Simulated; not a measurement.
# Cost against accuracy in the optics of PdS2 (model structure)

Aim: to see which settings the spectrum of PdS2 (model structure) depends on, and what each costs. The structure is a model built here, which may or may not match a known phase.

Main program and level: unnamed code; DFT, PBE, plane-wave PAW, default files, scalar-relativistic, independent-particle optical response without local fields.

## Step 1: The structure

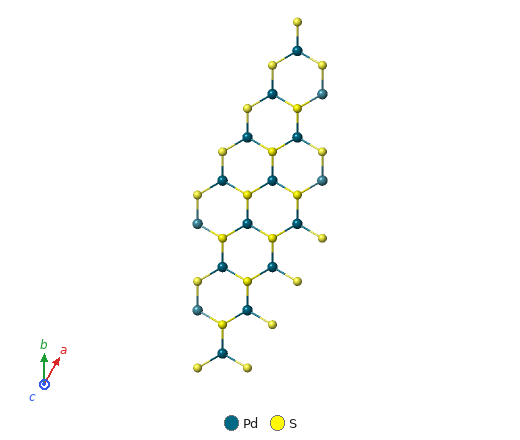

The cell as given, from above (palladium blue, sulfur yellow). 3×2×1 cells are drawn. Some periodic images of atoms are drawn too.

The cell holds 3 atoms: 1 Pd and 2 S. Cell: a = 3.658 Å, b = 6.337 Å, c = 28.260 Å, α = 90.0°, β = 90.0°, γ = 30.0°. All Ni replaced by Pd in a single layer of NiS2. Vacuum lies along c. The height across the vacuum is the one that the program set for its solve, not the one typed.

## Step 2: Relaxation

The structure was built or cut out here, so it is relaxed before any spectrum is computed.

This step: DFT, PBE, plane-wave PAW, default files, scalar-relativistic, relaxation.

input.yaml reads:

```yaml
crystal:
  lattice:
    - [3.65838232, 0.0, 0.0]
    - [5.48757347, 3.16825202, 0.0]
    - [0.0, 0.0, 18.1434411]
  atoms:
    - { symbol: Pd, position: [0.0, 0.0, 0.5] }
    - { symbol: S, position: [0.0, 0.33333333, 0.56145684] }
    - { symbol: S, position: [0.0, 0.33333333, 0.43854316] }
  periodic: [true, true, false]
kpoints:
  mp_grid: { grid: [14, 14, 1] }
scf:
  occupations: { method: fermi_dirac, width: 0.05 }
hamiltonian:
  xc: pbe
  pseudopotentials: { kind: paw }
output:
  forces: true
  stress: true
relax:
  f_tol: 0.02
  max_steps: 50
  cell: {}
```

On the command line:

```bash
$ dft run input.yaml --threads 4 --pin off --max-ram 8192MiB --backend cpu --events-out ev --progress --plain --runs-dir out
```

Numbers of over 12 decimals in the logs are rounded to 6 here.

What it wrote:

```text
[...]
F+E_penalty+E_count = -8776.77105586 eV   max|allowed force component| = 1.050e-2 eV/Å   (the final SCF, on the basis selected at the relaxed cell)
  cell:  # Å, volume = 373.3306 Å³
    - [3.905658, 6.1637420686545866e-9, 0]
    - [5.858487, 3.382399, 0]
    - [0, 0, 28.260154]
  atoms:
    - { symbol: Pd, position: [0, -6.167905696957425e-17, 0.321007] }
    - { symbol: S, position: [-1.1102230246251565e-16, 0.333333, 0.357835] }
    - { symbol: S, position: [-1.1102230246251565e-16, 0.333333, 0.284180] }
[key lines of the parts left out:]
SCF converged after 7 iterations
Free energy (F): -8776.771056 eV
Fermi energy:    -4.154678 eV
P = ½ c Tr σ = 0.0412 N/m
```

The job ended after 20 s (4 threads of AMD EPYC 7R43, shared host; peak memory 0.73 GiB; 73 s of CPU time).

With the open boundary the program solves in a cell lengthened to 28.3 Å along the normal; volumes below are of that cell.

The steps of the relaxation:

| step | energy less that of the first step (eV) | largest force component (eV/Å) | volume (Å³) |
| --- | --- | --- | --- |
| 1 | 0.0000 | 0.1497 | 327.55 |
| 2 | -0.1578 | 0.4976 | 345.78 |
| 3 | -0.0543 | 3.1774 | 379.40 |
| 4 | -0.2445 | 0.4540 | 361.91 |
| 5 | -0.2698 | 0.0162 | 372.17 |
| 6 | -0.2699 | 0.0100 | 373.33 |
| 7* | -0.2718 | 0.0105 | 373.33 |

Relaxation steps marked * repeat the geometry before them on a plane-wave basis chosen anew for their cell, so energy and pressure can jump there. Relaxation step 3 was tried and not accepted.

The run keeps the 12 symmetry operations that it works with, so distortions that break them were not tested.

| cell as run | before | after | change |
| --- | --- | --- | --- |
| a (Å) | 3.658 | 3.906 | +6.8 % |
| b (Å) | 6.337 | 6.765 | +6.8 % |

The atoms that moved most (Å, along periodic axes as changes of fractional coordinates times the final cell, across vacuum about the mean position):

| atom | dx | dy | dz | length |
| --- | --- | --- | --- | --- |
| S2 | 0.000 | 0.000 | -0.074 | 0.074 |
| S3 | 0.000 | 0.000 | 0.074 | 0.074 |

Final coordinates:

```
Pd S
1.0
     3.90566    0.00000    0.00000
     5.85849    3.38240    0.00000
     0.00000    0.00000   28.26015
Pd S
1 2
Direct
  0.00000 0.00000 0.32101
  0.00000 0.33333 0.35784
  0.00000 0.33333 0.28418
```

The relaxation ends with a largest force component of 0.010 eV/Å.

## Step 3: Spectrum

The spectrum is a sum over vertical transitions between filled and empty bands at the fixed density, so many empty bands are needed.

This step: DFT, PBE, plane-wave PAW, default files, scalar-relativistic, independent-particle optical response without local fields.

input.yaml reads:

```yaml
crystal:
  lattice:
    - [3.9056581459, 6.2e-09, 0.0]
    - [5.8584872135, 3.3823991821, 0.0]
    - [0.0, 0.0, 17.08]
  atoms:
    - { symbol: Pd, position: [0.0, 0.0, 0.5] }
    - { symbol: S, position: [0.0, 0.3333333333, 0.5609341307] }
    - { symbol: S, position: [0.0, 0.3333333333, 0.4390658693] }
kpoints:
  mp_grid: { grid: [18, 18, 1] }
scf:
  occupations: { method: fermi_dirac, width: 0.05 }
hamiltonian:
  xc: pbe
  pseudopotentials: { kind: paw }
output:
  optics:
    e_range: [0, 20]
    de: 0.05
    sigma: 0.15
    drude_damping: 0.05
    nscf_kmesh: { grid: [33, 33, 1] }
    bands: { spectra_wanted_up_to: 20 }
```

What it wrote:

```text
[...]
Crystal: 3 atoms, lattice volume = 225.635 Å³
Basis set: ecut = 420 eV, 4485 PW (Γ)
Bands: 19, of which v1, the nominal top of the filled ones, is band 15 counted from 1 (14 counted from 0)
[...]
k-points: 37 of 324 (time reversal used)
[...]
SCF 1 converged in 9 iterations: F = -8776.771018 eV  dr2 = 6.08e-13
[...]
SCF converged after 9 iterations
Free energy (F): -8776.771018 eV
[...]
Fermi energy:    -0.609110 eV
[...]
(head of the table of spectra)
# intraband_term = drude
# n_periodic_directions = 2
# eps1_interband_at_0(xx yy zz xy xz yz) = 23.130808 23.130808 2.689915 -0.000000 0.000000 0.000000
# eps1_interband_at_0_completed(xx yy zz) = 23.152990 23.152990 2.711712
# k_sum = mesh_cells
# eps2_relative_error = 0.0002
# drude_weight_relative_error = 0.0071
# eps1_interband_at_0_relative_error = 0.0037
# f_sum_interband_n_eff(xx yy zz) = 18.455579 18.455579 18.755860
# f_sum_interband_n_eff_momentum_only(xx yy zz) = 18.991876 18.991876 19.139760
# fermi_ev = -0.609070
# fermi_mp_grid = 33 33 1
# fermi_mp_shift = 0 0 0
# occupation_method = fermi_dirac
# smearing_width_ev = 5e-2
# drude_damping_ev = 5e-2
# drude_plasma_energy_squared_ev2(xx yy zz xy xz yz) = 0.389709 0.389709 0.000000 0.000000 0.000000 0.000000
# drude_plasma_energy_ev(xx yy zz) = 0.624267 0.624267 0.000000
# f_sum_intraband_n_eff(xx yy zz) = 0.063772 0.063772 0.000000
# f_sum_n_eff(xx yy zz) = 18.519351 18.519351 18.755860 of n_electrons = 30.000000
```

Wall time 2.1 min (4 threads); peak memory 2.6 GiB.

Numbers from this step:

- strongest absorbance peak: 9.216 eV
- peak absorbance: 15.15 %
- bands summed: 98
- spectra valid up to: 27.67 eV
- program's estimate of the k-sum error in Im epsilon: 0.02 %
- electrons in the f-sum: 18.52

The absorbance of the free sheet, E ∥ x or y has structure finer than the step of the table below, so its rows give means over 1 eV, whole bins alone (the curve runs from 0.3 to 20 eV). Peaks (eV: height): 2.3: 11.2, 5.8: 6.96, 6.5: 9.60, 9.2: 15.1, 11.3: 9.79, 12.4: 9.93, 13.2: 7.74.

Table of absorbance of the free sheet, E ∥ x or y by photon energy; means over each step:

| photon energy (eV) | absorbance of the free sheet, E ∥ x or y (%) |
| --- | --- |
| 1 | 3.35 |
| 2 | 7.76 |
| 3 | 2.63 |
| 4 | 4.20 |
| 5 | 3.69 |
| 6 | 5.91 |
| 7 | 7.77 |
| 8 | 6.99 |
| 9 | 10.7 |
| 10 | 8.39 |
| 11 | 8.63 |
| 12 | 7.76 |
| 13 | 7.08 |
| 14 | 5.63 |
| 15 | 5.35 |
| 16 | 3.81 |
| 17 | 2.93 |
| 18 | 2.76 |
| 19 | 2.54 |

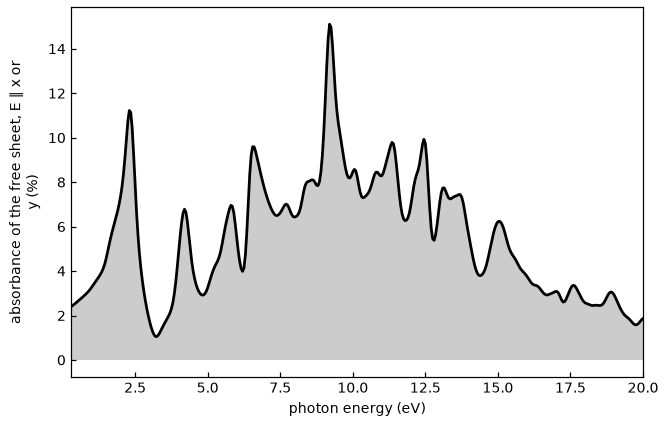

Absorbance of the free sheet, E ∥ x or y, plotted against photon energy.

## Step 4: Spin-orbit coupling

Spin-orbit coupling splits p, d and f bands, most on heavy atoms, and doubles the states to solve for.

This step: DFT, PBE, plane-wave PAW, default files, with spin-orbit coupling, independent-particle optical response without local fields.

Edit input.yaml of step 3 so:

```diff
@@ -15,3 +15,6 @@
   xc: pbe
-  pseudopotentials: { kind: paw }
+  pseudopotentials: { kind: paw_fr }
+magnetization:
+  noncollinear: true
+  spin_orbit: true
 output:
```

What it wrote:

```text
[...]
Crystal: 3 atoms, lattice volume = 225.635 Å³
Basis set: ecut = 420 eV, 4485 PW (Γ)
Bands: 38, of which v1, the nominal top of the filled ones, is band 30 counted from 1 (29 counted from 0)
[...]
k-points: 37 of 324 (time reversal used)
[...]
SCF 1 converged in 10 iterations: F = -8778.849382 eV  dr2 = 2.19e-12
[...]
SCF converged after 10 iterations
Magnetization: |M| = 0.0000 μB,  M = (+0.0000, +0.0000, +0.0000) μB
[...]
Free energy (F): -8778.849382 eV
[...]
Fermi energy:    -0.587544 eV
[...]
(head of the table of spectra)
# intraband_term = drude
# n_periodic_directions = 2
[...]
# eps1_interband_at_0_completed(xx yy zz) = 23.192847 23.192847 2.686732
# k_sum = mesh_cells
# eps2_relative_error = 0.0001
# drude_weight_relative_error = 0.0056
# eps1_interband_at_0_relative_error = 0.0037
# f_sum_interband_n_eff(xx yy zz) = 18.437396 18.437396 18.723819
# f_sum_interband_n_eff_momentum_only(xx yy zz) = 18.988833 18.988833 19.128797
# fermi_ev = -0.587306
# fermi_mp_grid = 33 33 1
# fermi_mp_shift = 0 0 0
# occupation_method = fermi_dirac
# smearing_width_ev = 5e-2
# drude_damping_ev = 5e-2
[...]
# drude_plasma_energy_ev(xx yy zz) = 0.555923 0.555923 0.000000
# f_sum_intraband_n_eff(xx yy zz) = 0.050573 0.050573 0.000000
# f_sum_n_eff(xx yy zz) = 18.487970 18.487970 18.723819 of n_electrons = 30.000000
```

Run time: 24 min. Hardware: 4 threads; peak memory 6.6 GiB; 70 min of CPU time.

This step gave:

| Property | Result |
| --- | --- |
| strongest absorbance peak | 9.223 eV |
| peak absorbance | 15.14 % |
| bands summed | 195 |
| spectra valid up to | 27.58 eV |
| program's estimate of the k-sum error in Im epsilon | 0.01 % |
| electrons in the f-sum | 18.49 |

The gap is so small that the smearing puts carriers across it; at a true gap they would be absent, and excitons are missing too.

The absorbance of the free sheet has structure finer than the step of the table below, so its rows give means over 1 eV, whole bins alone (the curve runs from 0.3 to 20 eV). Peaks (eV: height): base run 2.3: 11.2, 5.8: 6.96, 6.5: 9.60, 9.2: 15.1, 11.3: 9.79, 12.4: 9.93, 13.2: 7.74; spin-orbit coupling 2.3: 11.2, 5.8: 6.96, 6.6: 9.24, 9.2: 15.1, 11.3: 9.73, 12.4: 9.88, 13.1: 7.70.

The runs together. The absorbance of the free sheet by photon energy; means over each step:

| photon energy (eV) | base run (%) | spin-orbit coupling (%) |
| --- | --- | --- |
| 1 | 3.35 | 3.42 |
| 2 | 7.76 | 7.72 |
| 3 | 2.63 | 2.67 |
| 4 | 4.20 | 4.03 |
| 5 | 3.69 | 3.78 |
| 6 | 5.91 | 5.93 |
| 7 | 7.77 | 7.77 |
| 8 | 6.99 | 7.07 |
| 9 | 10.7 | 10.6 |
| 10 | 8.39 | 8.42 |
| 11 | 8.63 | 8.59 |
| 12 | 7.76 | 7.74 |
| 13 | 7.08 | 7.10 |
| 14 | 5.63 | 5.64 |
| 15 | 5.35 | 5.34 |
| 16 | 3.81 | 3.82 |
| 17 | 2.93 | 2.93 |
| 18 | 2.76 | 2.77 |
| 19 | 2.54 | 2.53 |

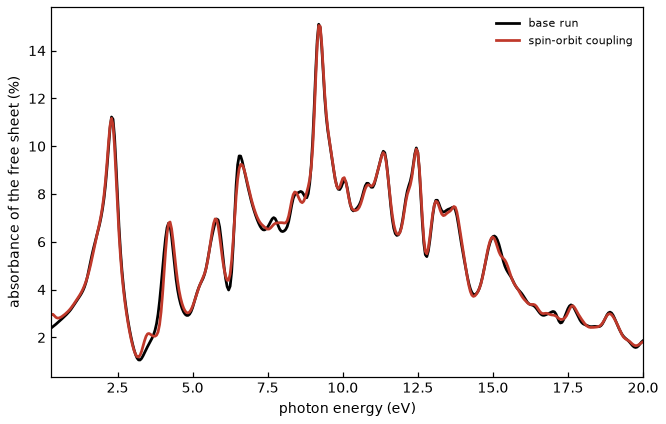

Absorbance of the free sheet, plotted against photon energy.

The strongest peak stays at 9.22 eV, at 11 times the base run's time.

## Step 5: One more variant

In this try the input is made faulty on purpose, to show what that does.

This step: DFT, PBE, plane-wave PAW, default files, scalar-relativistic, independent-particle optical response without local fields.

input.yaml, the sections that differ from step 4:

```yaml
scf:
  occupations: { method: fermi_dirac, width: 0.05 }
  max_iter: 60
hamiltonian:
  xc: pbe
  pseudopotentials: { kind: paw }
output:
  optics:
    e_range: [0, 20]
    de: 0.05
    sigma: 1.5
    drude_damping: 0.05
    nscf_kmesh: { grid: [33, 33, 1] }
    bands: { spectra_wanted_up_to: 20 }
# crystal, kpoints: as in step 4
# magnetization: removed
```

What it wrote:

```text
[...]
Crystal: 3 atoms, lattice volume = 225.635 Å³
Basis set: ecut = 420 eV, 4485 PW (Γ)
Bands: 19, of which v1, the nominal top of the filled ones, is band 15 counted from 1 (14 counted from 0)
Symmetry: 12 space group operations
[...]
k-points: 37 of 324 (time reversal used)
[...]
SCF iter   1: F=—  HF=-8776.780151 eV  |F-HF|=—  |Δ(HF+E_count)|=         —  Δρ=5.43e-3  dr2=1.04e-1  ethr=1.77e-3  ⟨swp⟩=8.8  Hψ=4467  notcnv=0
[...]
SCF iter   9: F=-8776.771018 eV  HF=-8776.771018 eV  |F-HF|=1.82e-11  |Δ(HF+E_count)|=  4.11e-10  Δρ=1.72e-8  dr2=6.08e-13  ethr=1.00e-12  ⟨swp⟩=5.2  Hψ=2354  notcnv=0
SCF 1 converged in 9 iterations: F = -8776.771018 eV  dr2 = 6.08e-13
[...]
NSCF: frozen V_eff on 108 k-points
WARN: output.optics: on 2 of the rows wanted, those up to 20.000 eV, the energy-loss function is not bounded in the bands left out, and is left empty along some axis. In full: what the bands over the 123 summed would add to eps1, eps2 and the energy-loss function is held between a lower and an upper bound (4 Lanczos steps). eps1, eps2 and their loss function (loss_summed_bands) are given on every row as the summed ba [...]
SCF converged after 9 iterations
Free energy (F): -8776.771018 eV
[...]
Internal energy: -8776.764541 eV  (E = F + TS)
E sigma→0 (E₀):  -8776.767780 eV
Entropy (-TS):   -0.006477 eV (-2.159 meV/atom)
Fermi energy:    -0.609110 eV
[...]
--- Band table (eV; the first three rows and the last of 37) ---
  k-point 0: bands = [... 11 lower, -2.5918, -0.6280, -0.6280, -0.5965, -0.5965, 0.4949, 0.9234, 3.1443]
  k-point 1: bands = [... 11 lower, -2.6083, -0.7877, -0.6936, -0.6699, -0.5693, 0.5235, 1.1031, 3.1800]
  k-point 2: bands = [... 11 lower, -2.6608, -1.1422, -0.8769, -0.8660, -0.4928, 0.6069, 1.5145, 3.2860]
  k-point 36: bands = [... 11 lower, -3.5007, -3.2519, -3.1473, -2.5510, 0.0410, 1.7450, 5.2721, 5.4330]
```

The job ended after 3.1 min (4 threads; peak memory 2.3 GiB).

The run finished. A setting was moved off its sound value on purpose, so it serves as a test and not as the result.

The fault put into the input: lines several electronvolts wide (output.optics.sigma = 1.5).

The base run's input doesn't have this fault.

The strongest peak goes from 9.22 to 9.64 eV, at 1.5 times the base run's time. The lines are 1.5 eV wide here and 0.15 eV there, which moves peaks by itself.

The absorbance of the free sheet has structure finer than the step of the table below, so its rows give means over 1 eV, whole bins alone (the curve runs from 0.3 to 20 eV). Peaks (eV: height): sound run 2.3: 11.2, 5.8: 6.96, 6.5: 9.60, 9.2: 15.1, 11.3: 9.79, 12.4: 9.93, 13.2: 7.74; this run 2.5: 5.80, 9.7: 9.16.

The runs together. The absorbance of the free sheet by photon energy; means over each step:

| photon energy (eV) | sound run (%) | this run (%) |
| --- | --- | --- |
| 1 | 3.35 | 2.42 |
| 2 | 7.76 | 5.27 |
| 3 | 2.63 | 5.47 |
| 4 | 4.20 | 4.60 |
| 5 | 3.69 | 4.80 |
| 6 | 5.91 | 5.88 |
| 7 | 7.77 | 6.98 |
| 8 | 6.99 | 7.94 |
| 9 | 10.7 | 8.89 |
| 10 | 8.39 | 9.06 |
| 11 | 8.63 | 8.50 |
| 12 | 7.76 | 7.89 |
| 13 | 7.08 | 7.14 |
| 14 | 5.63 | 6.12 |
| 15 | 5.35 | 5.09 |
| 16 | 3.81 | 4.13 |
| 17 | 2.93 | 3.33 |
| 18 | 2.76 | 2.80 |
| 19 | 2.54 | 2.39 |

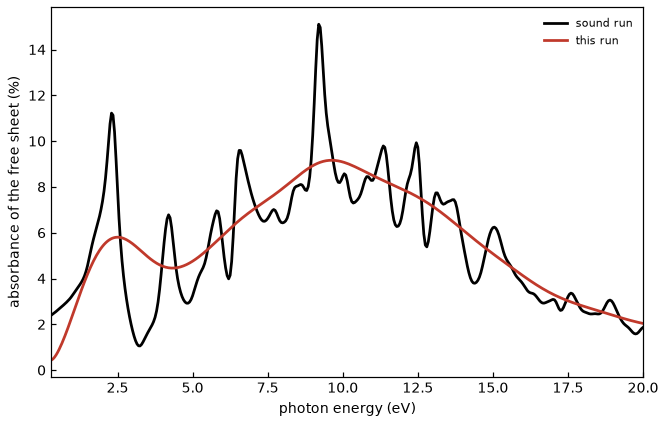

Absorbance of the free sheet, plotted against photon energy.

## Step 6: Functional PBEsol

Another local or semilocal functional on the same cell shows how much of the result is the choice of functional.

This step: DFT, PBEsol, plane-wave PAW, default files, scalar-relativistic, independent-particle optical response without local fields.

Edit input.yaml of step 5 so:

```diff
@@ -13,5 +13,4 @@
   occupations: { method: fermi_dirac, width: 0.05 }
-  max_iter: 60
 hamiltonian:
-  xc: pbe
+  xc: pbesol
   pseudopotentials: { kind: paw }
@@ -21,3 +20,3 @@
     de: 0.05
-    sigma: 1.5
+    sigma: 0.15
     drude_damping: 0.05
```

What it wrote:

```text
[...]
Crystal: 3 atoms, lattice volume = 225.635 Å³
Basis set: ecut = 420 eV, 4485 PW (Γ)
Bands: 19, of which v1, the nominal top of the filled ones, is band 15 counted from 1 (14 counted from 0)
[...]
k-points: 37 of 324 (time reversal used)
[...]
SCF 1 converged in 9 iterations: F = -8676.239749 eV  dr2 = 4.11e-13
[...]
SCF converged after 9 iterations
Free energy (F): -8676.239749 eV
[...]
Fermi energy:    -0.660231 eV
[...]
(head of the table of spectra)
# intraband_term = drude
# n_periodic_directions = 2
[...]
# eps1_interband_at_0_completed(xx yy zz) = 23.247935 23.247935 2.712545
# k_sum = mesh_cells
# eps2_relative_error = 0.0001
# drude_weight_relative_error = 0.0074
# eps1_interband_at_0_relative_error = 0.0037
# f_sum_interband_n_eff(xx yy zz) = 18.538359 18.538359 18.825073
# f_sum_interband_n_eff_momentum_only(xx yy zz) = 19.060897 19.060897 19.196925
# fermi_ev = -0.660279
# fermi_mp_grid = 33 33 1
# fermi_mp_shift = 0 0 0
# occupation_method = fermi_dirac
# smearing_width_ev = 5e-2
# drude_damping_ev = 5e-2
[...]
# drude_plasma_energy_ev(xx yy zz) = 0.617361 0.617361 0.000000
# f_sum_intraband_n_eff(xx yy zz) = 0.062369 0.062369 0.000000
# f_sum_n_eff(xx yy zz) = 18.600729 18.600729 18.825073 of n_electrons = 30.000000
```

Run time: 2.4 min. Hardware: 4 threads; peak memory 2.6 GiB.

Read-outs, printed or worked out from the files:

```
strongest absorbance peak : 9.126 eV
peak absorbance           : 15.38 %
bands summed              : 98
spectra valid up to       : 27.68 eV
electrons in the f-sum    : 18.60
```

The absorbance of the free sheet has structure finer than the step of the table below, so its rows give means over 1 eV, whole bins alone (the curve runs from 0.3 to 20 eV). Peaks (eV: height): base run 2.3: 11.2, 5.8: 6.96, 6.5: 9.60, 9.2: 15.1, 11.3: 9.79, 12.4: 9.93, 13.2: 7.74; functional PBEsol 2.4: 11.4, 5.7: 7.38, 6.5: 9.51, 9.2: 15.3, 11.3: 10.1, 12.4: 10.3, 13.2: 7.65.

The runs together. Table of absorbance of the free sheet by photon energy; means over each step:

| photon energy (eV) | base run (%) | functional PBEsol (%) |
| --- | --- | --- |
| 1 | 3.35 | 3.40 |
| 2 | 7.76 | 7.79 |
| 3 | 2.63 | 2.83 |
| 4 | 4.20 | 4.20 |
| 5 | 3.69 | 3.98 |
| 6 | 5.91 | 6.45 |
| 7 | 7.77 | 7.46 |
| 8 | 6.99 | 7.23 |
| 9 | 10.7 | 10.8 |
| 10 | 8.39 | 8.09 |
| 11 | 8.63 | 8.71 |
| 12 | 7.76 | 7.82 |
| 13 | 7.08 | 6.84 |
| 14 | 5.63 | 5.49 |
| 15 | 5.35 | 5.26 |
| 16 | 3.81 | 3.74 |
| 17 | 2.93 | 2.87 |
| 18 | 2.76 | 2.77 |
| 19 | 2.54 | 2.50 |

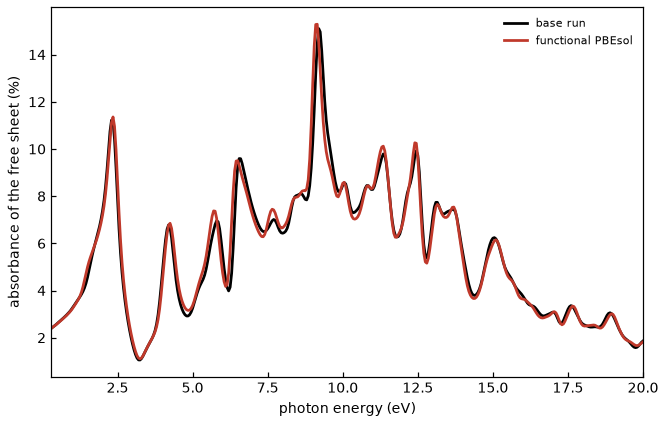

Absorbance of the free sheet against photon energy.

The strongest peak goes from 9.22 to 9.13 eV, at about the same cost.

(Part 1 of 2 ends here.)

[Logs are printed without paths, hosts, clocks, repeated set-up lines and the standing remarks that a program may print on its own settings, such as how far it seeks lower states.]

[Hosts, paths, dates, database ids (printed as entryN), source tags and the programs' standing remarks are cut or masked in the printed files.]
